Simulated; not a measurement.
# Zone-centre vibrations of CdF₂

CdF₂, cubic, space group Fm3̄m (No. 225), a = 5.298 Å. The modes were computed with LDA from displaced atoms in supercells that cover an 8 × 8 × 8 mesh of wavevectors, at the computed lattice constants. Each line is drawn with a width of 12 cm⁻¹, chosen for the plot; the lines are those of transverse modes, and the longitudinal ones of polar modes lie higher.

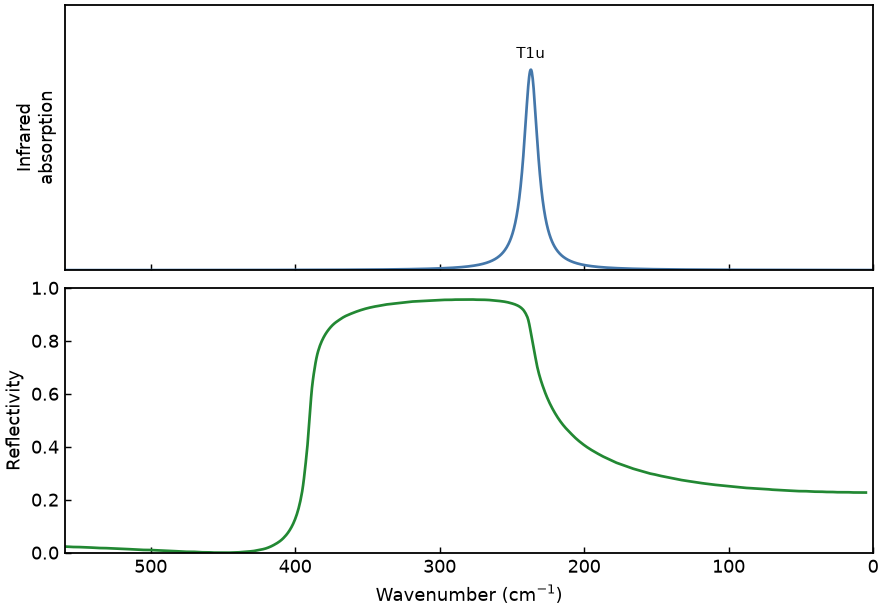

**At which wavenumber is the strongest infrared line?** 236.9 cm⁻¹.

**How many lines does the infrared spectrum show, counting those above 3 % of the strongest?** One, although there are 6 optical modes at the zone centre.

More than 80 % of the light is reflected from about 235 to 380 cm⁻¹: the reststrahlen band. The reflectivity treats each mode as an oscillator whose damping is assumed to be 2 % of its frequency.

The run (finite-displacement phonons and thermal conductivity, LDA, CdF2, 3 atoms in the unit cell, k-mesh 8×8×8, cutoff 420 eV, q-mesh 8×8×8, third-order supercell 4×4×4, dense mesh 21×21×21) took 13 min on 1 × NVIDIA GB200 with 18 threads of Arm Neoverse V2, shared host.
